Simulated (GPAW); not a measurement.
**A GW chain in GPAW: CsBr (Fm-3m)**

How does a plane-wave GW calculation on CsBr (Fm-3m) run from the first input to the gap?

Method: LDA and many-body steps on it, plane waves, in GPAW 26.7.0.

## Step 1: Set-up

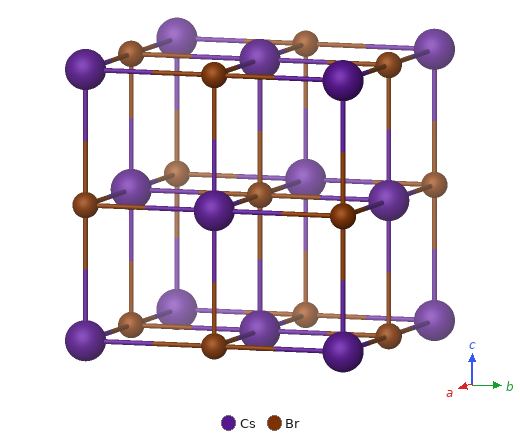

Start, viewed slightly off an axis; caesium purple, bromine brown. This picture shows the conventional cell, with its axes. Some periodic images of atoms are drawn too.

The cell and positions are those that the Materials Project relaxed with its own functionals (PBE, PBE+U or r2SCAN), kept fixed. This is not the form that CsBr usually takes at ambient conditions. Spin-orbit coupling is left out unless a step names it.

## Step 2: Ground state

This step: GPAW 26.7.0; DFT, LDA, plane waves, PAW.

The ground-state density comes first.

File run.py:

```python
import json
import numpy as np
from gpaw.mpi import world
from ase import Atoms
from gpaw import GPAW, PW, FermiDirac

atoms = Atoms(['Cs', 'Br'],
    cell=[[0.0000000000, 3.6610350593, 3.6610350593],
      [3.6610350593, 0.0000000000, 3.6610350593],
      [3.6610350593, 3.6610350593, 0.0000000000]],
    scaled_positions=[[0.0000000000, 0.0000000000, 0.0000000000],
      [0.5000000000, 0.5000000000, 0.5000000000]],
    pbc=(True, True, True))
calc = GPAW(mode=PW(450),
    xc='LDA',
    kpts={'size': (6, 6, 6), 'gamma': True},
    occupations=FermiDirac(0.001),
    nbands=-7,
    convergence={'density': 1e-6, 'bands': -3},
    maxiter=100,
    txt='gs.txt')
atoms.calc = calc
res = {'energy': atoms.get_potential_energy()}
kpts = calc.get_ibz_k_points()
res['kpts'] = kpts
res['eigenvalues'] = [calc.get_eigenvalues(kpt=k) for k in range(len(kpts))]
res['n_electrons'] = calc.get_number_of_electrons()
calc.write('gs.gpw')

if world.rank == 0:
    with open('result.json', 'w') as f:
        json.dump(res, f, default=lambda x: x.tolist())
```

On the command line:

```console
mpirun -n 4 gpaw python run.py
```

Numbers of over 12 decimals in the logs are rounded to 6 here.

The program printed:

```text
__  _  _
 | _ |_)|_||  |
 |__||  | ||/\| - 26.7.0

Input parameters:
  mode=PW(ecut=450.000000),
  convergence={'density': 1e-06, 'bands': -3},
  kpts=MonkhorstPack(size=(6, 6, 6), gamma=True),
  maxiter=100,
  nbands=-7,
  occupations=Occupations(name='fermi-dirac', width=0.001, fixmagmom=False),
  xc=XC(name='LDA')
  [... matrices ...]
Diagonalizing LCAO Hamiltonian
Converting LCAO to pw mode

                   Br

       Cs

Atoms  # Å, Bohr magnetons
|   | symbol |        x |        y |        z |    initial magnetic moments |
| 0 |     Cs | 0.000000 | 0.000000 | 0.000000 | ( 0.0000,  0.0000,  0.0000) |
| 1 |     Br | 3.661035 | 3.661035 | 3.661035 | ( 0.0000,  0.0000,  0.0000) |

Unit cell  # Å
| periodic |        x |        y |        z |  lengths |    angles |
|      yes | 0.000000 | 3.661035 | 3.661035 | 5.177485 | 60.000000 |
|      yes | 3.661035 | 0.000000 | 3.661035 | 5.177485 | 60.000000 |
|      yes | 3.661035 | 3.661035 | 0.000000 | 5.177485 | 60.000000 |

Number of symmetries: 48
Symmetry operations  # r_c * U_cc + t_c -> r_c
|    | kind |            matrix            |
|  0 |  σ   |  1, 0, 0,  1, 0,-1,  1,-1, 0 |
|  1 |  C2  |  1, 0, 0,  1,-1, 0,  1, 0,-1 |
|  2 |  E   |  1, 0, 0,  0, 1, 0,  0, 0, 1 |
|  3 |  σ   |  1, 0, 0,  0, 0, 1,  0, 1, 0 |
|  4 |  C4  |  1, 0,-1,  1, 0, 0,  1,-1, 0 |
|  5 |  S6  |  1, 0,-1,  1,-1, 0,  1, 0, 0 |
|  6 |  σ   |  1, 0,-1,  0, 1,-1,  0, 0,-1 |
|  7 |  C3  |  1, 0,-1,  0, 0,-1,  0, 1,-1 |
|  8 |  S6  |  1,-1, 0,  1, 0, 0,  1, 0,-1 |
|  9 |  C4  |  1,-1, 0,  1, 0,-1,  1, 0, 0 |
| 10 |  C3  |  1,-1, 0,  0,-1, 1,  0,-1, 0 |
| 11 |  σ   |  1,-1, 0,  0,-1, 0,  0,-1, 1 |
| 12 |  σ   |  0, 1, 0,  1, 0, 0,  0, 0, 1 |
| 13 |  C4  |  0, 1, 0,  0, 1,-1, -1, 1, 0 |
| 14 |  C3  |  0, 1, 0,  0, 0, 1,  1, 0, 0 |
| 15 |  S6  |  0, 1, 0, -1, 1, 0,  0, 1,-1 |
| 16 |  C2  |  0, 1,-1,  1, 0,-1,  0, 0,-1 |
| 17 |  σ   |  0, 1,-1,  0, 1, 0, -1, 1, 0 |
| 18 |  S4  |  0, 1,-1,  0, 0,-1,  1, 0,-1 |
| 19 |  C4  |  0, 1,-1, -1, 1, 0,  0, 1, 0 |
| 20 |  C3  |  0, 0, 1,  1, 0, 0,  0, 1, 0 |
| 21 |  σ   |  0, 0, 1,  0, 1, 0,  1, 0, 0 |
| 22 |  S6  |  0, 0, 1,  0,-1, 1, -1, 0, 1 |
| 23 |  C4  |  0, 0, 1, -1, 0, 1,  0,-1, 1 |
| 24 |  S4  |  0, 0,-1,  1, 0,-1,  0, 1,-1 |
| 25 |  C3  |  0, 0,-1,  0, 1,-1,  1, 0,-1 |
| 26 |  C2  |  0, 0,-1,  0,-1, 0, -1, 0, 0 |
| 27 |  S6  |  0, 0,-1, -1, 0, 0,  0,-1, 0 |
| 28 |  S4  |  0,-1, 1,  1,-1, 0,  0,-1, 0 |
| 29 |  C4  |  0,-1, 1,  0, 0, 1, -1, 0, 1 |
| 30 |  C2  |  0,-1, 1,  0,-1, 0,  1,-1, 0 |
| 31 |  σ   |  0,-1, 1, -1, 0, 1,  0, 0, 1 |
| 32 |  C3  |  0,-1, 0,  1,-1, 0,  0,-1, 1 |
| 33 |  S6  |  0,-1, 0,  0, 0,-1, -1, 0, 0 |
| 34 |  S4  |  0,-1, 0,  0,-1, 1,  1,-1, 0 |
| 35 |  C2  |  0,-1, 0, -1, 0, 0,  0, 0,-1 |
| 36 |  C2  | -1, 1, 0,  0, 1, 0,  0, 1,-1 |
| 37 |  S6  | -1, 1, 0,  0, 1,-1,  0, 1, 0 |
| 38 |  S4  | -1, 1, 0, -1, 0, 1, -1, 0, 0 |
| 39 |  C3  | -1, 1, 0, -1, 0, 0, -1, 0, 1 |
| 40 |  S6  | -1, 0, 1,  0, 0, 1,  0,-1, 1 |
| 41 |  C2  | -1, 0, 1,  0,-1, 1,  0, 0, 1 |
| 42 |  C3  | -1, 0, 1, -1, 1, 0, -1, 0, 0 |
| 43 |  S4  | -1, 0, 1, -1, 0, 0, -1, 1, 0 |
| 44 |  C2  | -1, 0, 0,  0, 0,-1,  0,-1, 0 |
| 45 |  i   | -1, 0, 0,  0,-1, 0,  0, 0,-1 |
| 46 |  σ   | -1, 0, 0, -1, 1, 0, -1, 0, 1 |
| 47 |  C2  | -1, 0, 0, -1, 0, 1, -1, 1, 0 |

BZ-sampling:
  Number of BZ points: 216
  Number of IBZ points: 16

  Monkhorst-Pack size: [6, 6, 6]
  Monkhorst-Pack shift: [0.083333, 0.083333, 0.083333]

K-points  # in reciprocal-cell coordinates
|     |                                coordinates |     weight |
|   0 | (  0.00000000,   0.00000000,   0.00000000) | 0.00462963 |
|   1 | (  0.16666667,   0.16666667,   0.00000000) | 0.02777778 |
|   2 | (  0.16666667,   0.16666667,   0.16666667) | 0.03703704 |
|   3 | (  0.33333333,   0.16666667,   0.16666667) | 0.05555556 |
|   4 | (  0.33333333,   0.33333333,  -0.33333333) | 0.05555556 |
|   5 | (  0.33333333,   0.33333333,   0.00000000) | 0.02777778 |
|   6 | (  0.33333333,   0.33333333,   0.16666667) | 0.11111111 |
|   7 | (  0.33333333,   0.33333333,   0.33333333) | 0.03703704 |
|   8 | (  0.50000000,   0.33333333,  -0.33333333) | 0.11111111 |
|   9 | (  0.50000000,   0.33333333,  -0.16666667) | 0.05555556 |
| ... |                                            |            |
|  15 | (  0.50000000,   0.50000000,   0.50000000) | 0.01851852 |

Plane wave coefficients: 2158
Cutoff: 450.000000 eV

Spin-components: 1 (collinear spins)
Bands:           15
Projectors:      10
Spin-degeneracy: 2
Datatype:        complex128

  Storage: CPU
  Wave functions: 8_098_560 bytes (2_024_640 per core)
  Projectors: 11_337_984 bytes (2_834_496 per core)
  [... matrices ...]
Parallelization:
  kpt:    4
  domain: 1
  band:   1

Density:
  Valence electrons: 16.0
  Components: 1
  Grid points: [27 27 27]
  Charge: 0.0  # |e|

Potential:
  Grid points: [27 27 27]

species:
  Cs:
    name:    Caesium
    Z:       55.0
    valence: 9
    core:    46
    charge:  0.0  # [|e|]
    compensation charges:
      type: gauss
      rc: 0.33  # [Å]
      lmax: 2
    cutoffs:
      filter: 2.06  # [Å]
      core: 2.51  # [Å]
    projectors
    | kind |    occ | energy [eV] | rcut [Å] |
    |   5s |  2.000 |     -26.872 |    1.164 |
    |   6s |  1.000 |      -2.224 |    1.164 |
    |   5p |  6.000 |     -13.611 |    1.058 |
    |    p |        |      13.601 |    1.058 |
    |    d |        |       0.000 |    1.058 |

    Using partial waves for Cs as LCAO basis

  Br:
    name:    Bromine
    Z:       35.0
    valence: 7
    core:    28
    charge:  0.0  # [|e|]
    compensation charges:
      type: gauss
      rc: 0.35  # [Å]
      lmax: 2
    cutoffs:
      filter: 1.98  # [Å]
      core: 2.38  # [Å]
    projectors
    | kind |    occ | energy [eV] | rcut [Å] |
    |   4s |  2.000 |     -20.306 |    1.111 |
    |   4p |  5.000 |      -8.003 |    1.111 |
    |    s |        |       6.906 |    1.111 |
    |    p |        |      19.208 |    1.111 |
    |    d |        |       0.000 |    1.111 |

    Using partial waves for Br as LCAO basis

Reference energy: -282446.809654  # eV

eigensolver:
  PPCG
  Converge bands: -3
  niter=2

density mixing:
  MSR1-Mixer
  Pratt-step length: 0.05
  Maximum mixing coefficient: 0.75
  Old densities: 10
  SVD Regularization: 0.005
  Good broyden scale: 1.0
  Trust region scale: 1.0
  Backstep threshold: 4.0
  History deletion threshold: 6.0
  Fourier metric: weight=20.0, sigma=0.015

occupation numbers:
  Fermi-Dirac:
    width: 0.0010  # eV

poisson solver:
  ecut: 3600.000000  # eV

xc functional:
  name: None

Initialization done in: 1.381 s

convergence criteria:
- Maximum integral of absolute [dens]ity change: 1e-06 electrons / valence electron
- Maximum [total energy] change in last 3 cyles: 0.0005 eV / valence electron
- Maximum integral of absolute [eigenst]ate change: 4e-08 eV^2 / valence electron
maximum number of iterations: 100

SCF iterations
|iter     |     time |      energy | eigst |  dens |
|iter:   1|  |   -6.961978 | +1.35 |       |
|iter:   2|  |   -6.904918 | +0.34 | -1.23 |
|iter:   3|  |   -6.652042 | -0.24 | -1.26 |
|iter:   4|  |   -6.646871 | -1.09 | -1.74 |
|iter:   5|  |   -6.646432c| -1.54 | -2.19 |
|iter:   6|  |   -6.646455c| -2.94 | -2.84 |
|iter:   7|  |   -6.646458c| -4.01 | -3.48 |
|iter:   8|  |   -6.646458c| -4.82 | -4.28 |
|iter:   9|  |   -6.646458c| -5.56 | -5.33 |
|iter:  10|  |   -6.646458c| -6.58 | -5.76 |
|iter:  11|  |   -6.646458c| -7.48c| -6.61c|

Converged in 11 steps
SCF loop duration: 2.431 s (0.221 s/step)
Energy contributions relative to reference atoms: (reference = -282446.809654)
  [... matrices ...]
Energy contributions:
  Kinetic:           4.815916
  Coulomb:          -4.953573
  Zero:             -0.070467
  External:          0.000000
  Xc:               -6.438334
  Entropy:          -0.000000
  Spinorbit:         0.000000
  ----------------------------
  Free energy:      -6.646458
  Extrapolated:     -6.646458

dipole moment: (-41.231296, -41.231296, -41.231296)  # |e|*Ang

Fermi level: 1.772
Eigenvalues  # (at kpt = [0.000, 0.000, 0.000])
| band index |      eig [eV] | occ [0-2] |
|          0 |       -19.217 |     2.000 |
|          1 |       -11.922 |     2.000 |
|          2 |        -5.938 |     2.000 |
|          3 |        -5.938 |     2.000 |
|          4 |        -5.938 |     2.000 |
|          5 |         0.159 |     2.000 |
|          6 |         0.159 |     2.000 |
|          7 |         0.159 |     2.000 |
|          8 |         4.099 |     0.000 |
|          9 |         6.425 |     0.000 |
|         10 |         6.425 |     0.000 |
|         11 |         6.425 |     0.000 |
|         12 |         7.247 |     0.000 |
|         13 |         7.247 |     0.000 |
|         14 |         9.708 |     0.000 |

Gap: 3.940 eV
Transition (v -> c):
  (s=0, k=0, n=7, [0.00, 0.00, 0.00]) -> (s=0, k=0, n=8, [0.00, 0.00, 0.00])
No difference between direct/indirect transitions
# Writing to gs.gpw (mode='')
  [... matrices ...]
```

The job ended after 5.6 s (4 MPI ranks of Intel Xeon Platinum 8559C (Emerald Rapids), shared host; peak memory 0.67 GiB).

Numbers from this step:

* total energy: -6.646 eV
* gap: 3.940 eV
* k of the valence top: 0, 0, 0
* k of the conduction bottom: 0, 0, 0
* least direct gap: 3.940 eV

The gap is direct, at Γ.

## Step 3: Empty states on the mesh, 4×4×4 mesh, 126 bands

The sums over transitions need many empty states on a uniform mesh; this step solves for them.

File run.py:

```python
import json
import numpy as np
from gpaw.mpi import world
from gpaw import GPAW

calc = GPAW('gs.gpw').fixed_density(kpts={'size': (4, 4, 4), 'gamma': True},
    nbands=147,
    convergence={'bands': 126},
    txt='nscf.txt')
calc.write('full.gpw', mode='all')
res = {}
kpts = calc.get_ibz_k_points()
res['kpts'] = kpts
res['eigenvalues'] = [calc.get_eigenvalues(kpt=k) for k in range(len(kpts))]
res['n_electrons'] = calc.get_number_of_electrons()

if world.rank == 0:
    with open('result.json', 'w') as f:
        json.dump(res, f, default=lambda x: x.tolist())
```

On the command line:

```console
mpirun -n 4 gpaw python run.py
```

The program printed:

```text
Diagonalizing LCAO Hamiltonian
Converting LCAO to pw mode
convergence criteria:
- Maximum integral of absolute [eigenst]ate change: 4e-08 eV^2 / valence electron
maximum number of iterations: 100

SCF iterations
|iter     |     time |      energy | eigst |  dens |
|iter:   1|  |             | +4.33 |       |
|iter:   2|  |             | +3.12 |       |
|iter:   3|  |             | +1.98 |       |
[...]
|iter:  13|  |             | -6.88 |       |
|iter:  14|  |             | -7.33 |       |
|iter:  15|  |             | -7.72c|       |
SCF steps: 15
  __  _  _
 | _ |_)|_||  |
 |__||  | ||/\| - 26.7.0

Input parameters:
  mode=PW(ecut=450.000000),
  convergence={'bands': 126},
  gpts=array([27, 27, 27]),
  kpts=MonkhorstPack(size=(4, 4, 4), gamma=True),
  maxiter=100,
  nbands=147,
  occupations=Occupations(name='fermi-dirac', width=0.001, fixmagmom=False),
  parallel={},
  xc=XC(name='LDA')
# Writing to full.gpw (mode='all')
  [... matrices ...]

timing:  # [seconds]
  Total: 0.050  # ━━━━━━━━━━━━━━━━━━━━━━━━━━━━━━━━━━━━━━━━━━━━━━━━━━━━━━━━━━━
```

The job ended after 17 s (4 MPI ranks; peak memory 0.8 GiB).

This step gave:

- gap: 3.940 eV
- k of the valence top: 0, 0, 0
- k of the conduction bottom: 0, 0, 0
- least direct gap: 3.940 eV
- k points computed: 8
- lowest point of the top converged band, above the valence top: 61.5337 eV

On this mesh the gap is 3.940 eV.

## Step 4: Screening and self-energy, 4×4×4 mesh, 116 bands, screening to 65 eV

Now the one-shot GW correction: screening in the RPA, then the self-energy of the levels asked for.

This step: G0W0 on LDA, plane waves, PAW.

File run.py:

```python
import json
import numpy as np
from gpaw.mpi import world
from gpaw.response.g0w0 import G0W0

gw = G0W0('full.gpw',
    filename='gw',
    kpts=[0],
    bands=(6, 10),
    ecut=65,
    nbands=116,
    integrate_gamma='WS',
    ppa=True)
gw.calculate()
res = {mode: {k: v for k, v in r.items() if k != 'sigma_eskwn'}
       for mode, r in gw.all_results.items()}

if world.rank == 0:
    with open('result.json', 'w') as f:
        json.dump(res, f, default=lambda x: x.tolist())
```

On the command line:

```console
mpirun -n 4 gpaw python run.py
```

The program printed:

```text
Using integrator: PointIntegrator
FrequencyGridDescriptor(from 0.000+0.000j to 0.000+27.211j eV, 2 points)
Nonperiodic BCs:  [False False False]
Using integrator: PointIntegrator
FrequencyGridDescriptor(from 0.000+0.000j to 0.000+27.211j eV, 2 points)
Nonperiodic BCs:  [False False False]
  ___  _ _ _
 |   || | | |
 | | || | | |
 |__ ||_____|
 |___|

BZ k-points: Symmetries present (total): 48

  [... matrices ...]
64 k-points: 4 x 4 x 4 Monkhorst-Pack grid + [1/8,1/8,1/8]
8 k-points in the irreducible part of the Brillouin zone
       k-points in crystal coordinates                weights
   0:     0.00000000    0.00000000    0.00000000          1/64
   1:     0.25000000    0.25000000    0.00000000          6/64
   2:     0.25000000    0.25000000    0.25000000          8/64
   3:     0.50000000    0.25000000   -0.25000000          6/64
   4:     0.50000000    0.25000000    0.25000000         12/64
   5:     0.50000000    0.50000000    0.00000000          3/64
   6:     0.50000000    0.50000000    0.25000000         24/64
   7:     0.50000000    0.50000000    0.50000000          4/64

Distributing spins, k-points and bands (1 x 1 x 4) over 4 processes
Number of blocks: 1

Quasi particle states:
k-points (IBZ indices): [0]
Band range: (6, 10)
  [... matrices ...]
Computational parameters:
Plane wave cut-off: 65 eV
Number of bands: 116
Coulomb cutoff: None
Broadening: 0.1 eV

fxc modes: GW
Kernel: RPA
Using Godby-Needs plasmon-pole approximation:
  Fitting energy: i*E0, E0 = 1.000 Hartree
Summing all q:

Calculating screened Coulomb potential
No Coulomb truncation
FrequencyGridDescriptor(from 0.000+0.000j to 0.000+27.211j eV, 2 points)
Removing empty qpoint cache files...

Calculating chi0 body with:
    Ground state adapter containing:
    Number of spins: 1
    Number of kpoints: 64
    Number of irreducible kpoints: 8
    Number of completely occupied states: 8
    Number of partially occupied states: 8
    Occupied states memory: 2.402710 M / cpu

    Linear response parametrization:
    q_c: [0.0, 0.0, 0.0]
    Number of frequency points: 2
    Planewave cutoff: 65.0
    Number of bands: 116
    Number of planewaves: 113
    Broadening (eta): 1e-06
    comm.size: 4
    kncomm.size: 4
    blockcomm.size: 1

    Memory estimate of potentially large arrays:
        chi0_wGG: 0.389679 M / cpu
Integrating chi0 body.

Symmetries of q_c:
    Direct symmetries (Uq -> q): 48
    Indirect symmetries (TUq -> q): 0
In total 48 allowed symmetries.

  [... matrices ...]
8 groups of equivalent kpoints. 87.5% reduction.

Integral kind: response function
Integrating chi0 head and wings.

Symmetries of q_c:
    Direct symmetries (Uq -> q): 48
    Indirect symmetries (TUq -> q): 0
In total 48 allowed symmetries.

  [... matrices ...]
8 groups of equivalent kpoints. 87.5% reduction.

Integral kind: response function wings

Calculating chi0 body with:
    Ground state adapter containing:
    Number of spins: 1
    Number of kpoints: 64
    Number of irreducible kpoints: 8
    Number of completely occupied states: 8
    Number of partially occupied states: 8
    Occupied states memory: 2.402710 M / cpu

    Linear response parametrization:
[... the further q-points ...]

Results:
f:      Occupation numbers
eps:     KS-eigenvalues [eV]
vxc:     KS vxc [eV]
exx:     Exact exchange [eV]
sigma:   Self-energies [eV]
dsigma:  Self-energy derivatives
Z:       Renormalization factors
qp:      QP-energies [eV]

k-point 0 (0): (0.000, 0.000, 0.000)                GW
band       f     eps     vxc     exx   sigma  dsigma       Z      qp
                                                                   GW
   6   1.000   0.159 -15.461 -19.091   1.988  -0.235   0.810  -1.170
   7   1.000   0.159 -15.461 -19.091   1.988  -0.235   0.810  -1.170
   8   0.000   4.099  -7.834  -3.899  -2.729  -0.148   0.871   5.151
   9   0.000   6.425  -8.110  -3.720  -2.885  -0.155   0.866   7.728
```

Wall time 28 s (4 MPI ranks); peak memory 1.2 GiB; 1.9 min of CPU time.

Numbers from this step:

```yaml
g0w0_gap_on_the_points_computed: 6.320 eV
least_direct_g0w0_gap_on_the_computed_points: 6.320 eV
z_at_the_valence_top: 0.8096
z_at_the_conduction_bottom: 0.8711
starting_gap_on_the_mesh: 3.940 eV
k_of_the_valence_top: 0, 0, 0
k_of_the_conduction_bottom: 0, 0, 0
```

The gap on the mesh goes from 3.94 eV to 6.32 eV, a correction of +2.38 eV.

Limits: finite bands, cutoff and mesh; no spin-orbit coupling. v1 is the top filled band, c1 the lowest empty one. The levels before and after the correction (eV, zero at the valence-band top of each column):

```csv
,conduction bottom,valence top
Kohn-Sham,3.94,0.00
G0W0,6.32,0.00
```

```csv
,level,energy (eV)
Kohn-Sham,Γ v2-v1,0.000
Kohn-Sham,Γ c1,3.940
Kohn-Sham,Γ c2,6.266
G0W0,Γ v2-v1,0.000
G0W0,Γ c1,6.320
G0W0,Γ c2,8.898
```

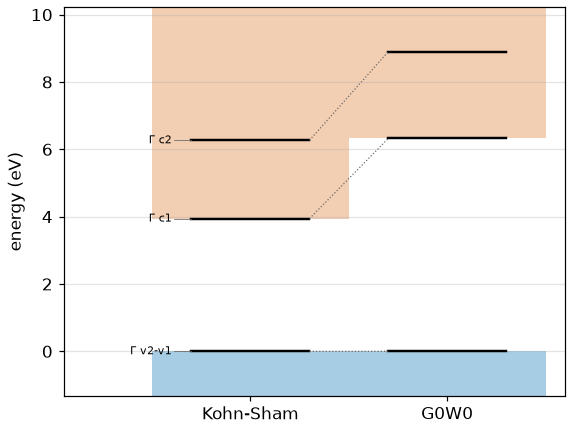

Levels before and after the correction. Shaded: valence and conduction bands.

## Step 5: Where the time went

Times are wall times on 4 MPI ranks of Intel Xeon Platinum 8559C (Emerald Rapids), shared host, good to a factor of about two.

```csv
step,time,share,memory (GiB)
ground state,5.6 s,11 %,0.67
empty states on the mesh,17 s,33 %,0.8
screening and self-energy,28 s,56 %,1.2
```

## Step 6: Summary of results

```json
{
  "LDA gap": "3.94 eV, direct",
  "G0W0 gap on the mesh": "6.32 eV",
  "GW settings": "4×4×4 mesh, 116 bands, screening to 65 eV, Godby-Needs plasmon pole",
  "known limits": "not at the basis limit; no spin-orbit coupling"
}
```

**Reading.** G0W0 moves the gap on the mesh from 3.94 eV to 6.32 eV (+2.38 eV), with Z of 0.81 and 0.87 at the edges. Only 1 of the mesh's irreducible points was corrected, so a valley elsewhere could overtake. The dearest step here is «screening and self-energy». Bands and cutoff are finite, so the gap is not at the basis limit. The miss can reach some tenths of an eV and take either sign; the mesh is an error of its own. These stock PAW sets were not made for GW; the filled d or f shell of Br lies in the frozen core, which bears on start and correction. In the G0W0 run levels were corrected at 1 k point alone, so a gap called «on the mesh» is the least over those, and an edge elsewhere would be missed. The many-body steps are scalar-relativistic: spin-orbit coupling is not in them.

[Paths, hosts, dates, memory and timing lines, banners, echoed tables and standing remarks are left out of the program output.]

[Logs are printed without paths, hosts, clocks, repeated set-up lines and the standing remarks that a program may print on its own settings, such as how far it seeks lower states.]

[Runs of the session that timed out or met a known fault of the program may be left out.]

[Hosts, paths, dates, database ids (printed as entryN), source tags and the programs' standing remarks are cut or masked in the printed files.]
